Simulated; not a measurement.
# Charge states of V_Zn in Al₂ZnS₄

A Zn vacancy (V_Zn) in Al₂ZnS₄ (Fd3̄m), in a supercell of 56 atoms. The energies are PBEsol results of an electronic-structure code. Formation energies are given with chemical potentials of the pure elements. For Zn this is the Zn-rich limit, where the defect costs the most; other conditions shift all charge states alike. Each straight piece belongs to one charge state, whose charge is the slope; dots mark the transition levels.

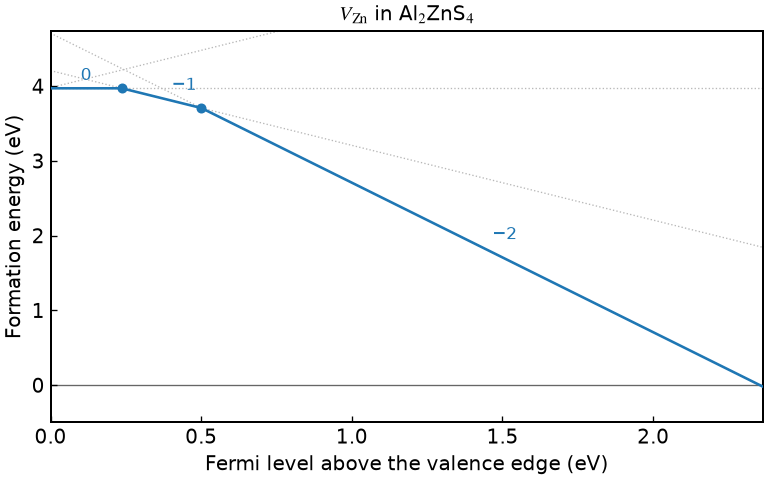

From the valence edge to the conduction edge the lowest charge state goes 0 → −1 → −2. The transition levels are ε(0/−1) = 0.24 eV and ε(−1/−2) = 0.50 eV, counted from the valence edge. ε(+1/0) lies less than 0.2 eV outside the gap, too little to rule it out inside. The formation energy is negative above about 2.4 eV; the crystal would take up the defect until the Fermi level leaves that range.

| charge state | formation energy at the valence edge (eV) | at the conduction edge (eV) |
| --- | --- | --- |
| +1 | 3.98 | 6.34 |
| 0 | 3.97 | 3.97 |
| −1 | 4.21 | 1.84 |
| −2 | 4.71 | −0.02 |

Charge states from +1 to −2 were run. Charged states carry corrections for the periodic images and the potential's zero, of up to 1.12 eV. The gap of 2.36 eV is that of PBEsol, which is as a rule too small; with a hybrid functional levels can move by several tenths of an eV too. The host's structure is taken as given; whether Al₂ZnS₄ has it at room conditions isn't tested.

Unless a measurement is named, the values are calculated.

Wall times in the study that this comes from, which may hold more runs than are used here, all on 4 threads of Arm Neoverse N1, shared host:

| run | level | formula | atoms | charge | k-mesh | cutoff | runs | wall time |
| --- | --- | --- | --- | --- | --- | --- | --- | --- |
| relaxation of atoms | PBEsol | Al16Zn7S32 | 55 | -2 | 1×1×1 | 420 eV | 1 | 95 s |
| relaxation of atoms | PBEsol, spin-polarised | Al16Zn7S32 | 55 | -1 | 1×1×1 | 420 eV | 1 | 5.1 min |
| relaxation of atoms | PBEsol | Al16Zn7S32 | 55 | 0 | 1×1×1 | 420 eV | 1 | 2.2 min |
| relaxation of atoms | PBEsol, spin-polarised | Al16Zn7S32 | 55 | 0 | 1×1×1 | 420 eV | 1 | 3.9 min |
| relaxation of atoms | PBEsol, spin-polarised | Al16Zn7S32 | 55 | +1 | 1×1×1 | 420 eV | 2 | 4 to 8 min each |
| relaxation of atoms | PBEsol | Al2ZnS4 | 56 | 0 | 1×1×1 | 420 eV | 1 | 27 s |
| SCF and bands | PBEsol | Al2ZnS4 | 14 | 0 | 5×5×5 | 420 eV | 2 | 50 to 51 s each |
| SCF, from a saved state | PBEsol | Al16Zn7S32 | 55 | -2 | 2×2×2 | 420 eV | 1 | 1.8 min |
| SCF, from a saved state | PBEsol | Al16Zn7S32 | 55 | 0 | 2×2×2 | 420 eV | 5 | 2 to 2.4 min each |
| SCF and fields at the nuclei, from a saved state | PBEsol, spin-polarised | Al16Zn7S32 | 55 | -1 | 2×2×2 | 420 eV | 1 | 4.9 min |
| SCF and fields at the nuclei, from a saved state | PBEsol, spin-polarised | Al16Zn7S32 | 55 | 0 | 2×2×2 | 420 eV | 1 | 5.4 min |
| SCF and fields at the nuclei, from a saved state | PBEsol, spin-polarised | Al16Zn7S32 | 55 | +1 | 2×2×2 | 420 eV | 2 | 5 to 5.2 min each |
| SCF | PBEsol | Al2ZnS4 | 56 | 0 | 2×2×2 | 420 eV | 1 | 47 s |
| place-levels (post-processing) | PBEsol | Al16Zn7S32 | 55 | 0 | – | – | 1 | 1.1 s |

Each time is that of one step. Some steps read the files of earlier runs, which need not all be listed here.
